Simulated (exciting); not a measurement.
# BP: what the fields show

The calculation's input:

```
<input>
  <title>BP</title>
  <structure speciespath="./" tshift="false">
    <crystal scale="1">
      <basevect>0.000000000000 4.287788576776 4.287788576776</basevect>
      <basevect>4.287788576776 0.000000000000 4.287788576776</basevect>
      <basevect>4.287788576776 4.287788576776 0.000000000000</basevect>
    </crystal>
    <species speciesfile="P.xml" rmt="2">
      <atom coord="0.750000000000 0.750000000000 0.750000000000"/>
    </species>
    <species speciesfile="B.xml" rmt="1.45">
      <atom coord="0.000000000000 0.000000000000 0.000000000000"/>
    </species>
  </structure>
  <groundstate do="fromscratch" ngridk="6 6 6" rgkmax="6" gmaxvr="14" lmaxapw="10" lmaxmat="10" lmaxvr="8" xctype="GGA_PBE_SOL" stype="Gaussian" swidth="0.00183747" nempty="10" ValenceRelativity="iora*" epsengy="1e-06" epspot="1e-06" maxscl="80" tforce="true" outputlevel="high"/>
  <properties>
    <chargedensityplot>
      <plot3d>
        <box grid="17 17 17">
          <origin coord="0 0 0"/>
          <point coord="1 0 0"/>
          <point coord="0 1 0"/>
          <point coord="0 0 1"/>
        </box>
      </plot3d>
    </chargedensityplot>
    <elfplot>
      <plot3d>
        <box grid="17 17 17">
          <origin coord="0 0 0"/>
          <point coord="1 0 0"/>
          <point coord="0 1 0"/>
          <point coord="0 0 1"/>
        </box>
      </plot3d>
    </elfplot>
    <exccplot>
      <plot3d>
        <box grid="17 17 17">
          <origin coord="0 0 0"/>
          <point coord="1 0 0"/>
          <point coord="0 1 0"/>
          <point coord="0 0 1"/>
        </box>
      </plot3d>
    </exccplot>
  </properties>
</input>
```

Launched as:

```sh
OMP_NUM_THREADS=4 exciting_smp
```

Below, planes, directions and counts refer to the conventional cell (a = 4.54 Å, b = 4.54 Å, c = 4.54 Å, α = 90.00°, β = 90.00°, γ = 90.00°).

Space group F-43m.

Method: exciting Kohn-Sham DFT of a periodic cell, PBEsol, all-electron LAPW+lo, shipped species files in exciting sodium.

The calculation treats all electrons.

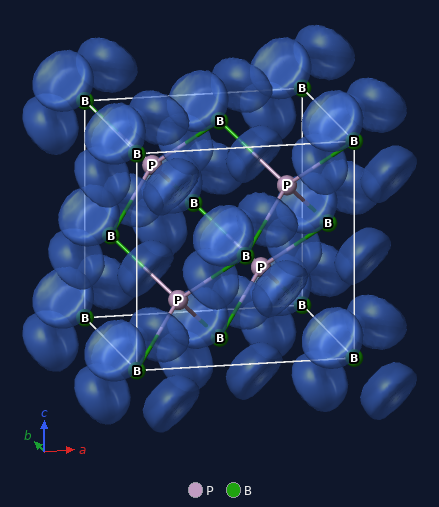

Figure 1. Isosurface of the ELF at 0.75 (blue), seen slightly off an axis. Core shells and regions of very low density are left out. Sticks mark near contacts.

### Where are the electrons localised?

The ELF exceeds this value in 16 regions between bonded B–P atoms (shared pairs), counted in one cell of 8 atoms. Any copies at cell faces, edges or corners count once. Along the contacts the grid gives the following. B–P (1.97 Å): the ELF peaks at about 0.95 between the atoms; a shared electron pair.

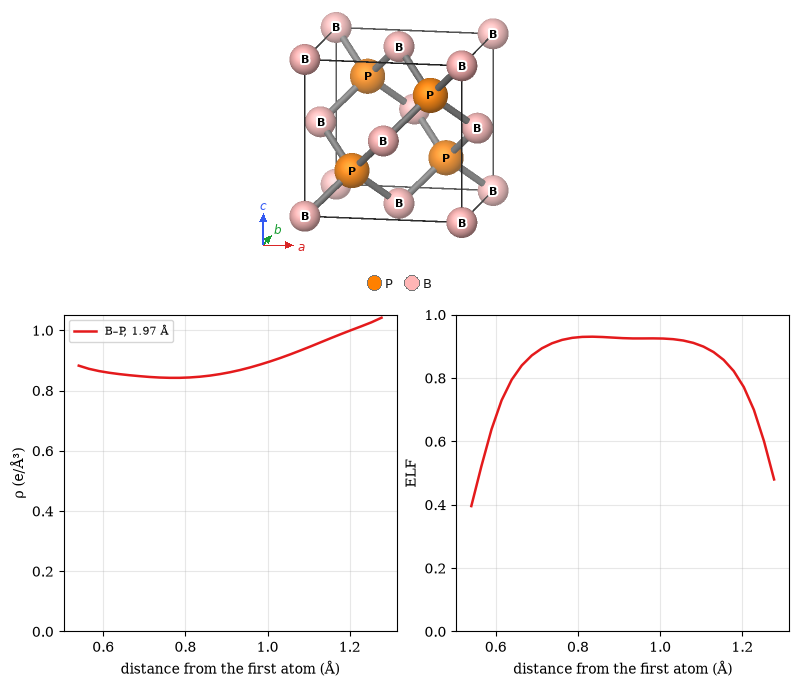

Figure 2. Total electron density and electron localisation function along straight lines between neighbouring atoms. The curves leave out the atomic cores. The structure is drawn too.

### What kind of bonding do the profiles show?

B–P (1.97 Å): the density is about 0.89 e/Å³ at the midpoint; the ELF peaks at about 0.95 between the atoms: a shared electron pair.

### Metal or insulator at this level of theory?

It is gapped, with a Kohn–Sham gap of 1.2 eV on the k-point mesh (the band edges may lie off the mesh, which would make the gap smaller).

Time and hardware: the PBEsol single point behind this (2 atoms in its input) took 44 s of wall time on 4 threads of Arm Neoverse V2. The host was shared with other jobs, which can slow a run.
